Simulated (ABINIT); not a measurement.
# C (Diamond): electron–phonon self-energy of the band edges in ABINIT, part 2 of 4

How far do phonons shift the band edges of C (Diamond), and how fast does the sum over wavevectors converge?

ABINIT 10.8.3; DFT PBE, scalar-relativistic, plane waves, PseudoDojo norm-conserving pseudopotentials.

So far. Step 3 (Linear response on the coarse mesh): The ε∞ is isotropic, 5.82. Step 6 (Self-energy, k-mesh 8×8×8, fine mesh 8×8×8): On the mass shell the zero-point shift moves by +156 meV from the mesh before. The band edge has moved to another point of the mesh, so part of the change comes from another state.

## Step 7: Self-energy, k-mesh 16×16×16, fine mesh 16×16×16

A denser mesh for the sum, with the potentials interpolated from the coarse one.

Contents of eph_q16.abi:

```
# electron-phonon self-energy
optdriver 7
eph_task 4
getddb_filepath "merged_DDB"
getdvdb_filepath "merged_DVDB"
getwfk_filepath "nscf16_14o_WFK"
getpot_filepath "gso_POT"
ddb_ngqpt 4 4 4
eph_ngqpt_fine 16 16 16
eph_stern 1
eph_intmeth 1
zcut 0.01 eV
tmesh 0.0 100.0 9
gw_qprange 0
symsigma 1
eph_frohl_ntheta 12
nfreqsp 241
freqspmax 2.4 eV
prtphdos 0
mixprec 1
boxcutmin 1.1
tolwfr 1.0d-14

# basis, mesh and filling
ecut 41.0
ngkpt 16 16 16
nshiftk 1
shiftk 0.0 0.0 0.0
istwfk *1
occopt 1
nband 14
nstep 100
diemac 9.0
prtebands 0
prtgsr 0

# cell and atoms
acell 4.766014085 4.766014085 4.766014085
rprim 
    -0.7071067812 0.0 0.7071067812
    0.0 0.7071067812 0.7071067812
    -0.7071067812 0.7071067812 0.0
ntypat 1
znucl 6
natom 2
typat 1 1
xred 
    0.5 0.5 0.5
    0.25 0.25 0.25
pp_dirpath "./pseudo"
pseudos "C.upf"
```

Started as:

```sh
OMP_NUM_THREADS=1 mpirun -n 4 abinit eph_q16.abi > eph_q16.log
```

Numbers of over 12 decimals in the logs are rounded to 6 here.

The log of the run:

```text
- input  file    -> eph_q16.abi
- output file    -> eph_q16.abo
- root for input  files -> eph_q16i
- root for output files -> eph_q16o

 Symmetries : space group Fd -3 m (#227); Bravais cF (face-center cubic)
================================================================================
 Values of the parameters that define the memory need of the present run
     intxc =       0    ionmov =       0      iscf =       7    lmnmax =       4
     lnmax =       4     mgfft =      16  mpssoang =       2    mqgrid =    3001
[...]
tolwfr      1.00000000E-14
            tmesh      0.00000000E+00  1.00000000E+02  9.00000000E+00
            typat      1  1
           xangst     -1.7833699988E+00  1.7833699988E+00  1.7833699988E+00
[...]
xcart     -3.3700808788E+00  3.3700808788E+00  3.3700808788E+00
                      -1.6850404394E+00  1.6850404394E+00  1.6850404394E+00
             xred      5.0000000000E-01  5.0000000000E-01  5.0000000000E-01
                       2.5000000000E-01  2.5000000000E-01  2.5000000000E-01
             zcut      3.67493222E-04 Hartree
            znucl        6.00000

================================================================================
```

The job ended after 46 s (4 MPI ranks of Intel Xeon at 2.80GHz (Skylake/Cascade Lake), shared host; peak memory 0.1 GiB; 3 min of CPU time).

Bands 1 to 4 are filled; E_QP and Z are left blank where the level sits near a pole and the linearised equation fails. Self energy, by row:

```
T (K)     k1     k2  k3  band  E_KS (eV)  E_QP (eV)  E_QP - E_KS (eV)  Re Sigma(E_KS) (eV)  Im Sigma(E_KS) (eV)      Z  Fan-Migdal (eV)  Debye-Waller (eV)
    0      0      0   0     2      10.29      10.41             0.117                0.129               -0.001  0.909           -1.598              1.727
    0      0      0   0     3      10.29      10.41             0.117                0.129               -0.001  0.909           -1.598              1.727
    0      0      0   0     4      10.29      10.41             0.117                0.129               -0.001  0.909           -1.598              1.727
    0      0      0   0     5      15.92          -                 -               -0.379               -0.255      -           -1.971              1.593
    0      0      0   0     6      15.92          -                 -               -0.379               -0.255      -           -1.971              1.593
    0      0      0   0     7      15.92          -                 -               -0.379               -0.255      -           -1.971              1.593
  300      0      0   0     2      10.29      10.41             0.118                0.131               -0.001  0.901           -1.793              1.924
  300      0      0   0     3      10.29      10.41             0.118                0.131               -0.001  0.901           -1.793              1.924
  300      0      0   0     4      10.29      10.41             0.118                0.131               -0.001  0.901           -1.793              1.924
  300      0      0   0     5      15.92          -                 -               -0.388               -0.262      -           -2.162              1.775
  300      0      0   0     6      15.92          -                 -               -0.388               -0.262      -           -2.162              1.775
  300      0      0   0     7      15.92          -                 -               -0.388               -0.262      -           -2.162              1.775
  600      0      0   0     2      10.29      10.42             0.123                0.151               -0.003  0.813           -2.427              2.577
  600      0      0   0     3      10.29      10.42             0.123                0.151               -0.003  0.813           -2.427              2.577
  600      0      0   0     4      10.29      10.42             0.123                0.151               -0.003  0.813           -2.427              2.577
  600      0      0   0     5      15.92          -                 -               -0.439               -0.312      -           -2.816              2.377
  600      0      0   0     6      15.92          -                 -               -0.439               -0.312      -           -2.816              2.377
  600      0      0   0     7      15.92          -                 -               -0.439               -0.312      -           -2.816              2.377
    0  0.375  0.375   0     3      4.538          -                 -               -0.069               -0.055      -           -1.342              1.273
    0  0.375  0.375   0     4      4.538          -                 -               -0.069               -0.055      -           -1.342              1.273
    0  0.375  0.375   0     5      14.48       14.3             -0.18                 -0.2               -0.001  0.903           -0.729              0.529
  300  0.375  0.375   0     3      4.538          -                 -               -0.066               -0.057      -           -1.485              1.419
  300  0.375  0.375   0     4      4.538          -                 -               -0.066               -0.057      -           -1.485              1.419
  300  0.375  0.375   0     5      14.48       14.3            -0.184               -0.205               -0.001  0.895           -0.795               0.59
  600  0.375  0.375   0     3      4.538          -                 -               -0.061                -0.07      -           -1.962              1.901
  600  0.375  0.375   0     4      4.538          -                 -               -0.061                -0.07      -           -1.962              1.901
  600  0.375  0.375   0     5      14.48      14.28            -0.208               -0.242               -0.002  0.857           -1.032               0.79
```

Non-adiabatic Allen-Heine-Cardona theory, fixed cell. Shift of the fundamental gap, on the mass shell against temperature:

```
temperature (K)  shift of the fundamental gap, on the mass shell (meV)
              0                                                   -329
            100                                                   -329
            200                                                   -331
            300                                                   -336
            400                                                   -349
            500                                                   -367
            600                                                   -393
            700                                                   -423
            800                                                   -457
```

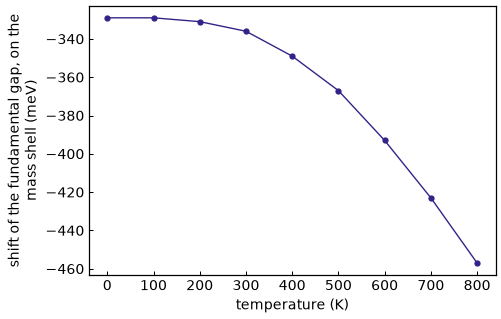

Shift of the fundamental gap, on the mass shell against temperature.

On the mass shell the zero-point shift moves by +1 meV from the mesh before.

## Step 8: Self-energy, k-mesh 24×24×24, fine mesh 24×24×24

A denser mesh for the sum, with the potentials interpolated from the coarse one.

eph_q24.abi, as its differences from eph_q16.abi of step 7:

```diff
@@ -5,6 +5,6 @@
 getdvdb_filepath "merged_DVDB"
-getwfk_filepath "nscf16_14o_WFK"
+getwfk_filepath "nscf24_14o_WFK"
 getpot_filepath "gso_POT"
 ddb_ngqpt 4 4 4
-eph_ngqpt_fine 16 16 16
+eph_ngqpt_fine 24 24 24
 eph_stern 1
@@ -25,3 +25,3 @@
 ecut 41.0
-ngkpt 16 16 16
+ngkpt 24 24 24
 nshiftk 1
```

Started as:

```sh
OMP_NUM_THREADS=1 mpirun -n 4 abinit eph_q24.abi > eph_q24.log
```

The log of the run:

```text
- input  file    -> eph_q24.abi
- output file    -> eph_q24.abo
- root for input  files -> eph_q24i
- root for output files -> eph_q24o

 Symmetries : space group Fd -3 m (#227); Bravais cF (face-center cubic)
================================================================================
 Values of the parameters that define the memory need of the present run
     intxc =       0    ionmov =       0      iscf =       7    lmnmax =       4
     lnmax =       4     mgfft =      16  mpssoang =       2    mqgrid =    3001
[...]
tolwfr      1.00000000E-14
            tmesh      0.00000000E+00  1.00000000E+02  9.00000000E+00
            typat      1  1
           xangst     -1.7833699988E+00  1.7833699988E+00  1.7833699988E+00
[...]
xcart     -3.3700808788E+00  3.3700808788E+00  3.3700808788E+00
                      -1.6850404394E+00  1.6850404394E+00  1.6850404394E+00
             xred      5.0000000000E-01  5.0000000000E-01  5.0000000000E-01
                       2.5000000000E-01  2.5000000000E-01  2.5000000000E-01
             zcut      3.67493222E-04 Hartree
            znucl        6.00000

================================================================================
```

Elapsed: 2.5 min, on 4 MPI ranks; peak memory 0.13 GiB; 9.7 min of CPU time.

Bands 1 to 4 are filled; E_QP and Z are left blank where the level sits near a pole and the linearised equation fails. Self energy, by row:

```csv
T (K),k1,k2,k3,band,E_KS (eV),E_QP (eV),E_QP - E_KS (eV),Re Sigma(E_KS) (eV),Im Sigma(E_KS) (eV),Z,Fan-Migdal (eV),Debye-Waller (eV)
0,0,0,0,2,10.29,10.41,0.118,0.13,-0.001,0.91,-1.599,1.729
0,0,0,0,3,10.29,10.41,0.118,0.13,-0.001,0.91,-1.599,1.729
0,0,0,0,4,10.29,10.41,0.118,0.13,-0.001,0.91,-1.599,1.729
0,0,0,0,5,15.92,-,-,-0.31,-0.238,-,-1.905,1.595
0,0,0,0,6,15.92,-,-,-0.31,-0.238,-,-1.905,1.595
0,0,0,0,7,15.92,-,-,-0.31,-0.238,-,-1.905,1.595
300,0,0,0,2,10.29,10.41,0.12,0.132,-0.001,0.906,-1.808,1.94
300,0,0,0,3,10.29,10.41,0.12,0.132,-0.001,0.906,-1.808,1.94
300,0,0,0,4,10.29,10.41,0.12,0.132,-0.001,0.906,-1.808,1.94
300,0,0,0,5,15.92,-,-,-0.317,-0.245,-,-2.106,1.789
300,0,0,0,6,15.92,-,-,-0.317,-0.245,-,-2.106,1.789
300,0,0,0,7,15.92,-,-,-0.317,-0.245,-,-2.106,1.789
600,0,0,0,2,10.29,10.43,0.137,0.149,-0.002,0.922,-2.46,2.608
600,0,0,0,3,10.29,10.43,0.137,0.149,-0.002,0.922,-2.46,2.608
600,0,0,0,4,10.29,10.43,0.137,0.149,-0.002,0.922,-2.46,2.608
600,0,0,0,5,15.92,-,-,-0.357,-0.284,-,-2.763,2.406
600,0,0,0,6,15.92,-,-,-0.357,-0.284,-,-2.763,2.406
600,0,0,0,7,15.92,-,-,-0.357,-0.284,-,-2.763,2.406
0,0.375,0.375,0,3,4.538,4.539,0.001,0.001,-0.116,0.854,-1.274,1.275
0,0.375,0.375,0,4,4.538,4.539,0.001,0.001,-0.116,0.854,-1.274,1.275
0,0.375,0.375,0,5,14.48,14.3,-0.181,-0.199,-0.001,0.906,-0.729,0.53
300,0.375,0.375,0,3,4.538,4.541,0.003,0.003,-0.12,0.845,-1.427,1.431
300,0.375,0.375,0,4,4.538,4.541,0.003,0.003,-0.12,0.845,-1.427,1.431
300,0.375,0.375,0,5,14.48,14.29,-0.187,-0.205,-0.001,0.912,-0.8,0.595
600,0.375,0.375,0,3,4.538,4.548,0.009,0.011,-0.143,0.817,-1.912,1.924
600,0.375,0.375,0,4,4.538,4.548,0.009,0.011,-0.143,0.817,-1.912,1.924
600,0.375,0.375,0,5,14.48,14.27,-0.214,-0.242,-0.003,0.883,-1.042,0.8
```

Non-adiabatic Allen-Heine-Cardona theory, fixed cell. Table of shift of the fundamental gap, on the mass shell by temperature:

| temperature (K) | shift of the fundamental gap, on the mass shell (meV) |
| --- | --- |
| 0 | -329 |
| 100 | -330 |
| 200 | -332 |
| 300 | -337 |
| 400 | -349 |
| 500 | -367 |
| 600 | -391 |
| 700 | -419 |
| 800 | -450 |

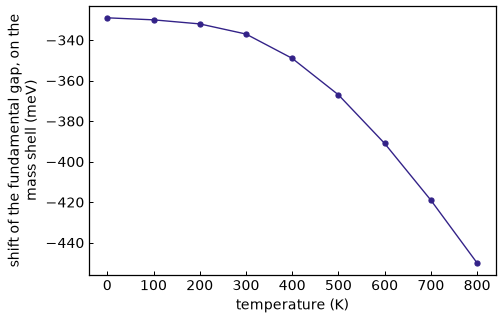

Shift of the fundamental gap, on the mass shell against temperature.

On the mass shell the zero-point shift moves by +0 meV from the mesh before.

## Step 9: Bands for the sum, k-mesh 32×32×32

The geometry of step 4 again, with the k-mesh changed.

Contents of nscf32_14.abi:

```
# bands on the mesh of the sum
iscf -2
getden_filepath "gso_DEN"
tolwfr 1.0d-16
nbdbuf 4
prtwf 1

# basis, mesh and filling
ecut 41.0
ngkpt 32 32 32
nshiftk 1
shiftk 0.0 0.0 0.0
istwfk *1
occopt 1
nband 18
nstep 100
diemac 9.0
prtebands 0
prtgsr 0

# cell and atoms
acell 4.766014085 4.766014085 4.766014085
rprim 
    -0.7071067812 0.0 0.7071067812
    0.0 0.7071067812 0.7071067812
    -0.7071067812 0.7071067812 0.0
ntypat 1
znucl 6
natom 2
typat 1 1
xred 
    0.5 0.5 0.5
    0.25 0.25 0.25
pp_dirpath "./pseudo"
pseudos "C.upf"
```

The mesh is denser.

Started as:

```sh
OMP_NUM_THREADS=1 mpirun -n 4 abinit nscf32_14.abi > nscf32_14.log
```

The log of the run:

```text
- input  file    -> nscf32_14.abi
- output file    -> nscf32_14.abo
- root for input  files -> nscf32_14i
- root for output files -> nscf32_14o

 Symmetries : space group Fd -3 m (#227); Bravais cF (face-center cubic)
================================================================================
 Values of the parameters that define the memory need of the present run
     intxc =       0    ionmov =       0      iscf =      -2    lmnmax =       4
     lnmax =       4     mgfft =      30  mpssoang =       2    mqgrid =    3001
[...]
0.00073    0.00073    0.00073    0.00073    0.00073    0.00073
                       [...]
                       outvars : Printing only first  50 k-points.
           xangst     -1.7833699988E+00  1.7833699988E+00  1.7833699988E+00
[...]
xcart     -3.3700808788E+00  3.3700808788E+00  3.3700808788E+00
                      -1.6850404394E+00  1.6850404394E+00  1.6850404394E+00
             xred      5.0000000000E-01  5.0000000000E-01  5.0000000000E-01
                       2.5000000000E-01  2.5000000000E-01  2.5000000000E-01
            znucl        6.00000

================================================================================
```

It took 2.5 min on 4 MPI ranks; peak memory 0.13 GiB; 9.1 min of CPU time.

This step gave:

* gap on the mesh of this run: 4.189 eV

Against step 4 (now k-mesh 32×32×32), the gap on the mesh of this run goes from 4.49 eV to 4.19 eV.

## Step 10: Self-energy, k-mesh 32×32×32, fine mesh 32×32×32

A denser mesh for the sum, with the potentials interpolated from the coarse one.

eph_q32.abi, as its differences from eph_q24.abi of step 8:

```diff
@@ -5,6 +5,6 @@
 getdvdb_filepath "merged_DVDB"
-getwfk_filepath "nscf24_14o_WFK"
+getwfk_filepath "nscf32_14o_WFK"
 getpot_filepath "gso_POT"
 ddb_ngqpt 4 4 4
-eph_ngqpt_fine 24 24 24
+eph_ngqpt_fine 32 32 32
 eph_stern 1
@@ -25,3 +25,3 @@
 ecut 41.0
-ngkpt 24 24 24
+ngkpt 32 32 32
 nshiftk 1
```

Started as:

```sh
OMP_NUM_THREADS=1 mpirun -n 4 abinit eph_q32.abi > eph_q32.log
```

The log of the run:

```text
- input  file    -> eph_q32.abi
- output file    -> eph_q32.abo
- root for input  files -> eph_q32i
- root for output files -> eph_q32o

 Symmetries : space group Fd -3 m (#227); Bravais cF (face-center cubic)
================================================================================
 Values of the parameters that define the memory need of the present run
     intxc =       0    ionmov =       0      iscf =       7    lmnmax =       4
     lnmax =       4     mgfft =      16  mpssoang =       2    mqgrid =    3001
[...]
tolwfr      1.00000000E-14
            tmesh      0.00000000E+00  1.00000000E+02  9.00000000E+00
            typat      1  1
           xangst     -1.7833699988E+00  1.7833699988E+00  1.7833699988E+00
[...]
xcart     -3.3700808788E+00  3.3700808788E+00  3.3700808788E+00
                      -1.6850404394E+00  1.6850404394E+00  1.6850404394E+00
             xred      5.0000000000E-01  5.0000000000E-01  5.0000000000E-01
                       2.5000000000E-01  2.5000000000E-01  2.5000000000E-01
             zcut      3.67493222E-04 Hartree
            znucl        6.00000

================================================================================
```

It took 6 min on 4 MPI ranks; peak memory 0.19 GiB.

Bands 1 to 4 are filled; E_QP and Z are left blank where the level sits near a pole and the linearised equation fails. Self energy, by row:

| T (K) | k1 | k2 | k3 | band | E_KS (eV) | E_QP (eV) | E_QP - E_KS (eV) | Re Sigma(E_KS) (eV) | Im Sigma(E_KS) (eV) | Z | Fan-Migdal (eV) | Debye-Waller (eV) |
| --- | --- | --- | --- | --- | --- | --- | --- | --- | --- | --- | --- | --- |
| 0 | 0 | 0 | 0 | 2 | 10.29 | 10.41 | 0.119 | 0.13 | -0.001 | 0.91 | -1.6 | 1.73 |
| 0 | 0 | 0 | 0 | 3 | 10.29 | 10.41 | 0.119 | 0.13 | -0.001 | 0.91 | -1.6 | 1.73 |
| 0 | 0 | 0 | 0 | 4 | 10.29 | 10.41 | 0.119 | 0.13 | -0.001 | 0.91 | -1.6 | 1.73 |
| 0 | 0 | 0 | 0 | 5 | 15.92 | - | - | -0.309 | -0.164 | - | -1.905 | 1.596 |
| 0 | 0 | 0 | 0 | 6 | 15.92 | - | - | -0.309 | -0.164 | - | -1.905 | 1.596 |
| 0 | 0 | 0 | 0 | 7 | 15.92 | - | - | -0.309 | -0.164 | - | -1.905 | 1.596 |
| 300 | 0 | 0 | 0 | 2 | 10.29 | 10.41 | 0.119 | 0.132 | -0.001 | 0.901 | -1.815 | 1.948 |
| 300 | 0 | 0 | 0 | 3 | 10.29 | 10.41 | 0.119 | 0.132 | -0.001 | 0.901 | -1.815 | 1.948 |
| 300 | 0 | 0 | 0 | 4 | 10.29 | 10.41 | 0.119 | 0.132 | -0.001 | 0.901 | -1.815 | 1.948 |
| 300 | 0 | 0 | 0 | 5 | 15.92 | - | - | -0.316 | -0.173 | - | -2.112 | 1.796 |
| 300 | 0 | 0 | 0 | 6 | 15.92 | - | - | -0.316 | -0.173 | - | -2.112 | 1.796 |
| 300 | 0 | 0 | 0 | 7 | 15.92 | - | - | -0.316 | -0.173 | - | -2.112 | 1.796 |
| 600 | 0 | 0 | 0 | 2 | 10.29 | 10.42 | 0.126 | 0.149 | -0.002 | 0.845 | -2.475 | 2.624 |
| 600 | 0 | 0 | 0 | 3 | 10.29 | 10.42 | 0.126 | 0.149 | -0.002 | 0.845 | -2.475 | 2.624 |
| 600 | 0 | 0 | 0 | 4 | 10.29 | 10.42 | 0.126 | 0.149 | -0.002 | 0.845 | -2.475 | 2.624 |
| 600 | 0 | 0 | 0 | 5 | 15.92 | - | - | -0.358 | -0.215 | - | -2.779 | 2.42 |
| 600 | 0 | 0 | 0 | 6 | 15.92 | - | - | -0.358 | -0.215 | - | -2.779 | 2.42 |
| 600 | 0 | 0 | 0 | 7 | 15.92 | - | - | -0.358 | -0.215 | - | -2.779 | 2.42 |
| 0 | 0.375 | 0.375 | 0 | 3 | 4.538 | - | - | -0.017 | -0.102 | - | -1.293 | 1.276 |
| 0 | 0.375 | 0.375 | 0 | 4 | 4.538 | - | - | -0.017 | -0.102 | - | -1.293 | 1.276 |
| 0 | 0.375 | 0.375 | 0 | 5 | 14.48 | 14.3 | -0.181 | -0.199 | -0.001 | 0.906 | -0.73 | 0.53 |
| 300 | 0.375 | 0.375 | 0 | 3 | 4.538 | - | - | -0.015 | -0.106 | - | -1.451 | 1.436 |
| 300 | 0.375 | 0.375 | 0 | 4 | 4.538 | - | - | -0.015 | -0.106 | - | -1.451 | 1.436 |
| 300 | 0.375 | 0.375 | 0 | 5 | 14.48 | 14.3 | -0.184 | -0.205 | -0.001 | 0.898 | -0.802 | 0.597 |
| 600 | 0.375 | 0.375 | 0 | 3 | 4.538 | - | - | -0.011 | -0.127 | - | -1.946 | 1.935 |
| 600 | 0.375 | 0.375 | 0 | 4 | 4.538 | - | - | -0.011 | -0.127 | - | -1.946 | 1.935 |
| 600 | 0.375 | 0.375 | 0 | 5 | 14.48 | 14.27 | -0.214 | -0.243 | -0.003 | 0.883 | -1.047 | 0.804 |

Non-adiabatic Allen-Heine-Cardona theory, fixed cell. Table of shift of the fundamental gap, on the mass shell by temperature:

```
temperature (K)  shift of the fundamental gap, on the mass shell (meV)
              0                                                   -329
            100                                                   -330
            200                                                   -332
            300                                                   -337
            400                                                   -350
            500                                                   -368
            600                                                   -392
            700                                                   -420
            800                                                   -452
```

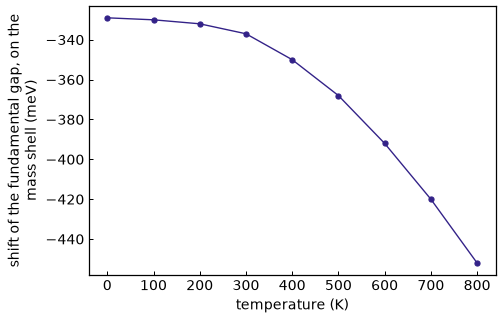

Shift of the fundamental gap, on the mass shell, plotted against temperature.

On the mass shell the zero-point shift moves by +0 meV from the mesh before.

(Continued in part 3 of 4.)

[Launcher and loader lines and one remark on files are left out of these logs.]

[Logs are printed without paths, hosts, clocks, repeated set-up lines and the standing remarks that a program may print on its own settings, such as how far it seeks lower states.]

[Hosts, paths, dates, database ids (printed as entryN), source tags and the programs' standing remarks are cut or masked in the printed files.]
